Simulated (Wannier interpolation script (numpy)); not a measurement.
# How AgPt turns charge current into spin current

AgPt, trigonal, space group R3̄m (No. 166), a = 2.795 Å and c = 14.239 Å. The run is a PBE calculation with spin–orbit coupling in the unnamed code; Wannier functions (6 × 6 × 6 k-points) carry it to the 54 × 54 × 54 points of the sum, with Fermi occupations at 100 K. In σ^z_xy the upper letter is the direction of the spin, the lower ones those of current and field. The unit, (ħ/e) S/cm, gives half the numbers of ħ/2e. Here x lies along a and z along c.

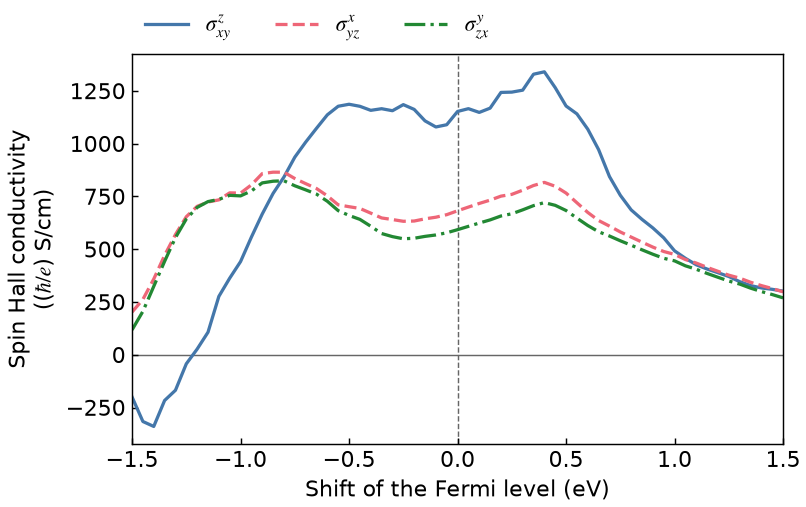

At the Fermi level the component σ^z_xy is 1150 (ħ/e) S/cm. Within 0.1 eV to either side it stays between 1080 and 1170 (ħ/e) S/cm. σ^z_xy changes sign at about −1.20 eV. σ^z_xy lies farthest from zero at +0.40 eV, with 1340 (ħ/e) S/cm. Quantum ESPRESSO, with its own potentials, gives 1160 (ħ/e) S/cm for the same cell (σ^z_xy). Small kinks in the curve can come from the finite mesh. The other components shown are σ^x_yz = 682 and σ^y_zx = 593 (ħ/e) S/cm at the Fermi level, so the response depends on how spin and current lie to the crystal axes. Moving along the axis means filling or emptying the same bands, so it only hints at what an alloy would do. Only the intrinsic part is computed, which comes from the bands of the perfect crystal; scattering at impurities adds to it in experiment. The run says nothing on whether this crystal structure is the stable one.

Measured cost: 3.4 min on 2 threads of Intel Xeon at 2.70GHz, shared host (Wannier interpolation script, sums over meshes up to 54×54×54, PBE, spin-orbit, AgPt, 2 atoms, k-mesh 6×6×6, cutoff 910 eV). The earlier runs whose files it reads are not counted.
